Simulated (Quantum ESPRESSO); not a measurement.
# SiC (Moissanite 3C): phonons by level of theory, part 2 of 4

Aim: how far do the phonons of SiC (Moissanite 3C) hang on the functional and the potentials?

Quantum ESPRESSO 7.5; DFT LDA, scalar-relativistic, plane waves, PseudoDojo norm-conserving pseudopotentials.

So far. Step 2 (A probe with smearing): A gap of 1.3 eV opens on this mesh, so the crystal is taken as an insulator; the start stands at -5.0 GPa. Step 4 (Self-consistent run for the response): The cell stands at -0.069 GPa, close enough for phonons.

### 5. Zone-centre response

At q = 0 one unit cell holds all displacements; symmetry groups them into irreducible representations that are solved one by one. The response to a field gives ε∞ and the Born charges, which polar modes need.

Contents of ph.in:

```
phonons
&inputph
   prefix = 'x'
   outdir = './tmp'
   fildyn = 'g.dyn'
   tr2_ph = 1.0d-18
   epsil = .true.
/
0.000000000000 0.000000000000 0.000000000000
```

On the command line:

```
$ OMP_NUM_THREADS=1 mpirun -n 4 ph.x -nk 4 -in ph.in > ph.out
```

Log:

```text
[banners, grids, parts of the stress and lines that vanish by symmetry left out]
[banner, memory and clock lines left out]
Program PHONON v.7.5

     ./tmp/x.save/

     IMPORTANT: XC functional enforced from input :
     Exchange-correlation= PW
                           (   1   4   0   0   0   0   0)
     Any further DFT definition will be discarded
     Please, verify this is what you really want

     G-vector sticks info

     Reading collected, re-writing distributed wavefunctions in ./tmp/

     Number and degeneracy of irreps per q-point
       N         xq(1)         xq(2)         xq(3)   N irreps
       1   0.000000000   0.000000000   0.000000000       2
        3   3

     Calculation of q =    0.0000000   0.0000000   0.0000000

     phonons

     bravais-lattice index     =            0
     lattice parameter (alat)  =       5.7800  a.u.
     unit-cell volume          =     136.5437 (a.u.)^3
     number of atoms/cell      =            2
     number of atomic types    =            2
     kinetic-energy cut-off    =      82.0000  Ry
     charge density cut-off    =     328.0000  Ry
     convergence threshold     =      1.0E-18
     beta                      =       0.7000
     number of iterations used =            4
     Exchange-correlation= PW
                           (   1   4   0   0   0   0   0)

     celldm(1)=    5.78001  celldm(2)=    0.00000  celldm(3)=    0.00000
     celldm(4)=    0.00000  celldm(5)=    0.00000  celldm(6)=    0.00000

     crystal axes: (cart. coord. in units of alat)
               a(1) = (  0.0000  0.7071  0.7071 )
               a(2) = (  0.7071  0.0000  0.7071 )
               a(3) = (  0.7071  0.7071  0.0000 )

     reciprocal axes: (cart. coord. in units 2 pi/alat)
               b(1) = ( -0.7071  0.7071  0.7071 )
               b(2) = (  0.7071 -0.7071  0.7071 )
               b(3) = (  0.7071  0.7071 -0.7071 )

     Atoms inside the unit cell:

     Cartesian axes

     site n.  atom      mass           positions (alat units)
        1  Si     28.0850   tau(    1) = (    0.00000    0.00000    0.00000  )
        2  C      12.0110   tau(    2) = (    0.35355    0.35355    0.35355  )

     Computing dynamical matrix for
                    q = (   0.0000000   0.0000000   0.0000000 )

     25 Sym.Ops. (with q -> -q+G )

     G cutoff =  277.5696  (  13731 G-vectors)     FFT grid: ( 36, 36, 36)
     number of k points=    47
                       cart. coord. in units 2pi/alat
        k(    1) = (   0.0000000   0.0000000   0.0000000), wk =   0.0020000
        k(    2) = (   0.0707107   0.0707107  -0.0707107), wk =   0.0160000
        k(    3) = (   0.1414214   0.1414214  -0.1414214), wk =   0.0160000
        [... further k-points left out ...]

     PseudoPot. # 1 for Si read from file:
     ./pseudo/Si.upf
     Pseudo is Norm-conserving + core correction, Zval =  4.0
     Using radial grid of 1510 points,  6 beta functions with:
                l(1) =   0
                l(2) =   0
                l(3) =   1
                l(4) =   1
                l(5) =   2
                l(6) =   2

     PseudoPot. # 2 for C  read from file:
     ./pseudo/C.upf
     Pseudo is Norm-conserving + core correction, Zval =  4.0
     Using radial grid of 1234 points,  4 beta functions with:
                l(1) =   0
                l(2) =   0
                l(3) =   1
                l(4) =   1

     Mode symmetry, T_d (-43m)  point group:

     Electric field:
     Dielectric constant
     Born effective charges as d Force / d E

     Atomic displacements:
     There are    2 irreducible representations

     Representation     1      3 modes -  To be done

     Representation     2      3 modes -  To be done

     Alpha used in Ewald sum =   2.8000

     Electric Fields Calculation

      iter #   1   av.it.:   6.9
      thresh= 1.000E-02 alpha_mix =  0.700 |ddv_scf|^2 =  7.694E-08

      iter #   2   av.it.:  11.5
      thresh= 2.774E-05 alpha_mix =  0.700 |ddv_scf|^2 =  7.611E-10

      iter #   3   av.it.:  11.7
      thresh= 2.759E-06 alpha_mix =  0.700 |ddv_scf|^2 =  4.053E-11

      iter #   4   av.it.:  11.9
      thresh= 6.366E-07 alpha_mix =  0.700 |ddv_scf|^2 =  2.784E-13

      iter #   5   av.it.:  11.2
      thresh= 5.276E-08 alpha_mix =  0.700 |ddv_scf|^2 =  3.812E-15

      iter #   6   av.it.:  11.0
      thresh= 6.174E-09 alpha_mix =  0.700 |ddv_scf|^2 =  5.978E-17

      iter #   7   av.it.:  11.7
      thresh= 7.732E-10 alpha_mix =  0.700 |ddv_scf|^2 =  1.758E-20

     End of electric fields calculation

          Dielectric constant in cartesian axis

          (       6.907789772      -0.000000000      -0.000000000 )
          (      -0.000000000       6.907789772       0.000000000 )
          (      -0.000000000      -0.000000000       6.907789772 )

          Effective charges (d Force / dE) in cartesian axis without acoustic sum rule applied (asr)

           atom    1  Si    Mean Z*:        2.72025
      Ex  (        2.72025        0.00000        0.00000 )
      Ey  (        0.00000        2.72025        0.00000 )
      Ez  (        0.00000        0.00000        2.72025 )
           atom    2  C     Mean Z*:       -2.72762
      Ex  (       -2.72762       -0.00000        0.00000 )
      Ey  (       -0.00000       -2.72762        0.00000 )
      Ez  (        0.00000        0.00000       -2.72762 )

          Effective charges Sum: Mean:       -0.00737
             -0.00737       -0.00000        0.00000
             -0.00000       -0.00737        0.00000
              0.00000        0.00000       -0.00737

          Effective charges (d Force / dE) in cartesian axis with asr applied:
           atom    1  Si    Mean Z*:        2.72393
      E*x (        2.72393        0.00000        0.00000 )
      E*y (        0.00000        2.72393       -0.00000 )
      E*z (        0.00000       -0.00000        2.72393 )
           atom    2  C     Mean Z*:       -2.72393
      E*x (       -2.72393       -0.00000       -0.00000 )
      E*y (       -0.00000       -2.72393        0.00000 )
      E*z (       -0.00000        0.00000       -2.72393 )

     Representation #   1 modes #   1   2   3

     Self-consistent Calculation

      iter #   1   av.it.:   7.4
      thresh= 1.000E-02 alpha_mix =  0.700 |ddv_scf|^2 =  2.144E-07

      iter #   2   av.it.:  11.9
      thresh= 4.630E-05 alpha_mix =  0.700 |ddv_scf|^2 =  2.192E-09

      iter #   3   av.it.:  12.0
      thresh= 4.682E-06 alpha_mix =  0.700 |ddv_scf|^2 =  4.774E-11

      iter #   4   av.it.:  12.0
      thresh= 6.910E-07 alpha_mix =  0.700 |ddv_scf|^2 =  2.490E-13

      iter #   5   av.it.:  11.7
      thresh= 4.990E-08 alpha_mix =  0.700 |ddv_scf|^2 =  4.957E-15

      iter #   6   av.it.:  11.8
      thresh= 7.041E-09 alpha_mix =  0.700 |ddv_scf|^2 =  2.640E-17

      iter #   7   av.it.:  11.7
      thresh= 5.138E-10 alpha_mix =  0.700 |ddv_scf|^2 =  2.018E-19

     End of self-consistent calculation

     Convergence has been achieved

     Representation #   2 modes #   4   5   6

     Self-consistent Calculation

      iter #   1   av.it.:   5.9
      thresh= 1.000E-02 alpha_mix =  0.700 |ddv_scf|^2 =  6.229E-09

      iter #   2   av.it.:  11.8
      thresh= 7.893E-06 alpha_mix =  0.700 |ddv_scf|^2 =  2.874E-10

      iter #   3   av.it.:  11.6
      thresh= 1.695E-06 alpha_mix =  0.700 |ddv_scf|^2 =  1.031E-11

      iter #   4   av.it.:  11.9
      thresh= 3.211E-07 alpha_mix =  0.700 |ddv_scf|^2 =  6.700E-14

      iter #   5   av.it.:  11.9
      thresh= 2.588E-08 alpha_mix =  0.700 |ddv_scf|^2 =  1.742E-15

      iter #   6   av.it.:  12.2
      thresh= 4.173E-09 alpha_mix =  0.700 |ddv_scf|^2 =  5.137E-18

      iter #   7   av.it.:  11.7
      thresh= 2.267E-10 alpha_mix =  0.700 |ddv_scf|^2 =  1.603E-19

     End of self-consistent calculation

     Convergence has been achieved

     Number of q in the star =    1
     List of q in the star:
          1   0.000000000   0.000000000   0.000000000

          Dielectric constant in cartesian axis

          (       6.907789772      -0.000000000      -0.000000000 )
          (      -0.000000000       6.907789772       0.000000000 )
          (      -0.000000000      -0.000000000       6.907789772 )

          Effective charges (d Force / dE) in cartesian axis without acoustic sum rule applied (asr)

           atom    1  Si    Mean Z*:        2.72025
      Ex  (        2.72025        0.00000        0.00000 )
      Ey  (        0.00000        2.72025        0.00000 )
      Ez  (        0.00000        0.00000        2.72025 )
           atom    2  C     Mean Z*:       -2.72762
      Ex  (       -2.72762       -0.00000        0.00000 )
      Ey  (       -0.00000       -2.72762        0.00000 )
      Ez  (        0.00000        0.00000       -2.72762 )

          Effective charges Sum: Mean:       -0.00737
             -0.00737       -0.00000        0.00000
             -0.00000       -0.00737        0.00000
              0.00000        0.00000       -0.00737

          Effective charges (d Force / dE) in cartesian axis with asr applied:
           atom    1  Si    Mean Z*:        2.72393
      E*x (        2.72393        0.00000        0.00000 )
      E*y (        0.00000        2.72393       -0.00000 )
      E*z (        0.00000       -0.00000        2.72393 )
           atom    2  C     Mean Z*:       -2.72393
      E*x (       -2.72393       -0.00000       -0.00000 )
      E*y (       -0.00000       -2.72393        0.00000 )
      E*z (       -0.00000        0.00000       -2.72393 )

     Diagonalizing the dynamical matrix

     q = (    0.000000000   0.000000000   0.000000000 )

 **************************************************************************
     freq (    1) =       0.020763 [THz] =       0.692566 [cm-1]
     freq (    2) =       0.020763 [THz] =       0.692566 [cm-1]
     freq (    3) =       0.020763 [THz] =       0.692566 [cm-1]
     freq (    4) =      23.927062 [THz] =     798.120875 [cm-1]
     freq (    5) =      23.927062 [THz] =     798.120875 [cm-1]
     freq (    6) =      23.927062 [THz] =     798.120875 [cm-1]
 **************************************************************************

     Mode symmetry, T_d (-43m)  point group:

     freq (   1-   3) =          0.7  [cm-1]   --> T_2  G_15 P_4   I+R
     freq (   4-   6) =        798.1  [cm-1]   --> T_2  G_15 P_4   I+R
```

The job ended after 58 s (4 MPI ranks of Intel Xeon at 2.70GHz, shared host; 3.9 min of CPU time).

Read from the output:

```
miss of the charge sum rule                                       : 0.007370 e
largest acoustic frequency at the zone centre before the sum rule : 0.69 cm⁻¹
highest optical zone-centre mode (no LO-TO term)                  : 798.1 cm⁻¹
lowest optical zone-centre mode                                   : 798.1 cm⁻¹
mean high-frequency dielectric constant                           : 6.908
largest Born charge in size (third of the trace)                  : 2.728 e
```

Born charge (rows field, columns displacement), before the sum rule (e), principal values of the symmetric part by kind of site:

```
atom  atoms with these values    low  middle   high   mean
 Si1                        1   2.72    2.72   2.72   2.72
  C2                        1  -2.73   -2.73  -2.73  -2.73
```

In full for Si1:

```
2.72 0.00 0.00
0.00 2.72 0.00
0.00 0.00 2.72
```

High-frequency dielectric tensor:

```
6.91 0.00 0.00
0.00 6.91 0.00
0.00 0.00 6.91
```

The acoustic modes at Γ come out as far as 0.7 cm⁻¹ from zero, where they should vanish, a small numerical error; the Born charges miss their sum rule by 0.0074 e, which is good.

### 6. Modes with the sum rule

A rigid shift of the crystal must cost nothing, but grids and finite bases break this; the acoustic sum rule is imposed before the matrix is diagonalised again. With Born charges the intensities follow, and the static dielectric tensor.

Contents of dynmat.in:

```
&input
   fildyn = 'g.dyn'
   asr = 'simple'
   fileig = 'dynmat.eig'
   lperm = .true.
/
```

On the command line:

```
$ dynmat.x -in dynmat.in > dynmat.out
```

Log:

```text
[banner, memory and clock lines left out]
Program DYNMAT v.7.5

     Reading Dynamical Matrix from file g.dyn
     ...Force constants read
     ...epsilon and Z* read
     A direction for q was not specified:TO-LO splitting will be absent

     Polarizability (A^3 units)
     multiply by 0.336784 for Clausius-Mossotti correction
         9.512402   -0.000000   -0.000000
        -0.000000    9.512402   -0.000000
        -0.000000    0.000000    9.512402

     IR activities are in (D/A)^2/amu units

# mode   [cm-1]    [THz]      IR
    1     -0.00   -0.0000    0.0000
    2      0.00    0.0000    0.0000
    3      0.00    0.0000    0.0000
    4    798.12   23.9270   20.3474
    5    798.12   23.9270   20.3474
    6    798.12   23.9270   20.3474

Electronic dielectric permittivity tensor (relative, adimensional)
         6.907790   -0.000000   -0.000000
        -0.000000    6.907790   -0.000000
        -0.000000    0.000000    6.907790

 ... with zone-center polar mode contributions
        10.274851    0.000000    0.000000
         0.000000   10.274851    0.000000
         0.000000    0.000000   10.274851
```

Wall time 0.73 s (1 thread).

Read from the output:

```
mean static dielectric constant : 10.27
```

Unit eigenvectors of the mass-weighted matrix after the sum rule; no LO-TO term. Modes at Γ, with each element's share of the kinetic energy:

```
mode  frequency (cm⁻¹)  symmetry  Si %  C %
   1               0.0  acoustic    70   30
   2               0.0  acoustic    70   30
   3               0.0  acoustic    70   30
   4             798.1        T2    30   70
   5             798.1        T2    30   70
   6             798.1        T2    30   70
```

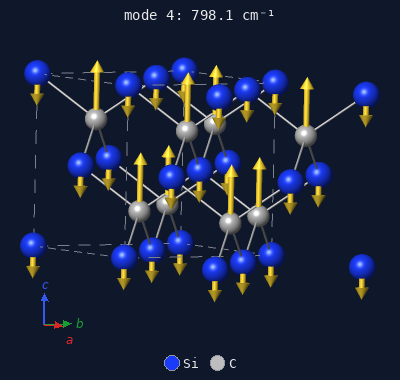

Displacement patterns of mode 4 at Γ; arrows are exaggerated. Bonds to atoms that aren't drawn are left out. 2×1×1 conventional cells are drawn. Some periodic images of atoms are drawn too.

Degenerate modes summed, no LO-TO term. Infrared lines, with heights relative to the strongest:

```
position (cm⁻¹)  lines merged  label  IR intensity, relative
            798             3     T2                     100
```

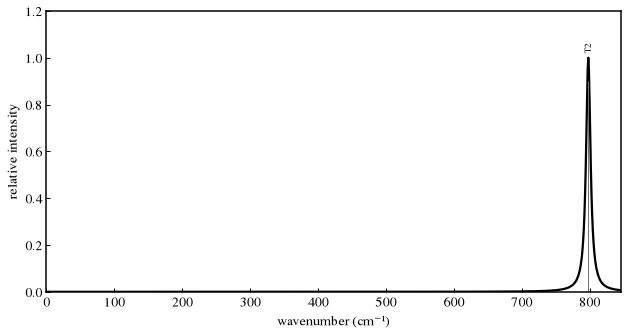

The infrared spectrum, broadened with Lorentzians of width 8 cm⁻¹; bars mark the lines.

Static dielectric tensor (ions relaxed, fixed cell):

```
10.27  0.00  0.00
 0.00 10.27  0.00
 0.00  0.00 10.27
```

The rule moves no optical mode by more than 0.1 cm⁻¹.

### 7. The LO-TO splitting (1 0 0)

A longitudinal polar mode sets up a macroscopic field that stiffens it; the term hangs on the direction from which q goes to zero.

Contents of dynmat.in:

```
&input
   fildyn = 'g.dyn'
   asr = 'simple'
   fileig = 'dynmat.eig'
   q(1) = 1.0
   q(2) = 0.0
   q(3) = 0.0
/
```

On the command line:

```
$ dynmat.x -in dynmat.in > dynmat.out
```

Log:

```text
[banner, memory and clock lines left out]
Program DYNMAT v.7.5

     Reading Dynamical Matrix from file g.dyn
     ...Force constants read
     ...epsilon and Z* read

     Polarizability (A^3 units)
     multiply by 0.336784 for Clausius-Mossotti correction
         9.512402   -0.000000   -0.000000
        -0.000000    9.512402   -0.000000
        -0.000000    0.000000    9.512402

     IR activities are in (D/A)^2/amu units

# mode   [cm-1]    [THz]      IR
    1     -0.00   -0.0000    0.0000
    2      0.00    0.0000    0.0000
    3      0.00    0.0000    0.0000
    4    798.12   23.9270   20.3474
    5    798.12   23.9270   20.3474
    6    973.39   29.1815   20.3474
```

The job ended after 0.72 s (1 thread).

Numbers from this step:

* highest mode moved by the LO-TO term: 973.4 cm⁻¹

Zone-centre frequencies as printed; negative means imaginary. Modes:

```
mode  frequency (cm⁻¹)
   1                 0
   2                 0
   3                 0
   4             798.1
   5             798.1
   6             973.4
```

The field moves one mode, from 798 to 973 cm⁻¹; the others stay.

### 8. Relaxation, PBE, PseudoDojo NC

Each level has its own equilibrium cell, and frequencies belong to that cell.

The potential files change with the level, under the same file names as before.

This step: DFT PBE, scalar-relativistic, plane waves, PseudoDojo norm-conserving pseudopotentials (Quantum ESPRESSO 7.5).

Contents of relax.in:

```
&control
   calculation = 'vc-relax'
   prefix = 'x'
   outdir = './tmp'
   pseudo_dir = './pseudo'
   tprnfor = .true.
   tstress = .true.
   forc_conv_thr = 2.0d-05
   etot_conv_thr = 1.0d-07
   nstep = 40
/
&system
   ibrav = 0
   nat = 2
   ntyp = 2
   ecutwfc = 98
   occupations = 'fixed'
   nbnd = 6
/
&electrons
   conv_thr = 1.0d-11
   mixing_beta = 0.7
   electron_maxstep = 100
/
&ions
/
&cell
   press_conv_thr = 0.2
/
ATOMIC_SPECIES
 Si     28.0850  Si.upf
 C      12.0110  C.upf
CELL_PARAMETERS angstrom
     0.000000000    2.162793319    2.162793319
     2.162793319    0.000000000    2.162793319
     2.162793319    2.162793319    0.000000000
ATOMIC_POSITIONS crystal
 Si     0.000000000   0.000000000   0.000000000
 C      0.250000000   0.250000000   0.250000000
K_POINTS automatic
 10 10 10 0 0 0
```

On the command line:

```
$ OMP_NUM_THREADS=1 mpirun -n 4 pw.x -nk 4 -in relax.in > relax.out
```

Log:

```text
[banners, grids, parts of the stress and lines that vanish by symmetry left out]
[banner, memory and clock lines left out]
Program PWSCF v.7.5

[...]
kinetic-energy cutoff     =      98.0000  Ry
     charge density cutoff     =     392.0000  Ry
     scf convergence threshold =      1.0E-11
[...]
energy convergence thresh.=      1.0E-07
     force convergence thresh. =      2.0E-05
     press convergence thresh. =      2.0E-01
     Exchange-correlation= PBE
                           (   1   4   3   4   0   0   0)
[...]
24 Sym. Ops. (no inversion) found
[...]
number of k points=    47
[...]
End of self-consistent calculation
[...]
highest occupied, lowest unoccupied level (ev):     9.7785   11.1207
!    total energy              =     -20.53888800 Ry
[...]
convergence has been achieved in  12 iterations
[...]
charge density cutoff     =     392.0000  Ry
     scf convergence threshold =      1.0E-13
[...]
press convergence thresh. =      2.0E-01
     Exchange-correlation= PBE
                           (   1   4   3   4   0   0   0)
[...]
24 Sym. Ops. (no inversion) found
[...]
number of k points=    47
[...]
c_bands:  1 eigenvalues not converged
     c_bands:  1 eigenvalues not converged
[...]
End of self-consistent calculation
[...]
highest occupied, lowest unoccupied level (ev):     9.3063   10.6823
!    total energy              =     -20.54035317 Ry
[...]
convergence has been achieved in  16 iterations
[...]
atom    1 type  1   force =     0.00000000    0.00000000    0.00000000
     atom    2 type  2   force =    -0.00000000   -0.00000000   -0.00000000
     Total force =     0.000000     Total SCF correction =     0.000000
[...]
total   stress  (Ry/bohr**3)                   (kbar)     P=       -0.00
[...]
XML data file, charge density, pseudopotentials, collected wavefunctions
```

Elapsed: 26 s, on 4 MPI ranks.

The steps of the relaxation:

```
step  energy less that of the first step (eV)  largest force (eV/Å)  pressure (GPa)  volume (Å³)
   1                                   0.0000                0.0000            8.53        20.23
   2                                  -0.0195                0.0000           -1.20        21.13
   3                                  -0.0199                0.0000           -0.06        21.01
   4                                  -0.0199                0.0000            0.00        21.01
   5                                  -0.0199                0.0000            0.00        21.01
```

```
conventional cell, symmetrised  before  after  change
                         a (Å)   4.326  4.380  +1.3 %
                         b (Å)   4.326  4.380  +1.3 %
                         c (Å)   4.326  4.380  +1.3 %
              volume (Å³/atom)   10.12  10.50  +3.8 %
```

Final coordinates:

```
CELL_PARAMETERS angstrom
0.00000 2.18996 2.18996
2.18996 0.00000 2.18996
2.18996 2.18996 0.00000
ATOMIC_POSITIONS crystal
Si 0.00000 0.00000 0.00000
C 0.25000 0.25000 0.25000
```

Numbers from this step:

```
volume per atom   : 10.50 Å³
pressure          : 0 GPa
gap on the k-mesh : 1.376 eV
```

The volume changes by +3.8 % from the cell with which this run began.

(Continued in part 3 of 4.)

[Host names and launcher messages were left out of these logs when they were recorded.]

[Logs are printed without paths, hosts, clocks, repeated set-up lines and the standing remarks that a program may print on its own settings, such as how far it seeks lower states.]

[Hosts, paths, dates, database ids (printed as entryN), source tags and the programs' standing remarks are cut or masked in the printed files.]
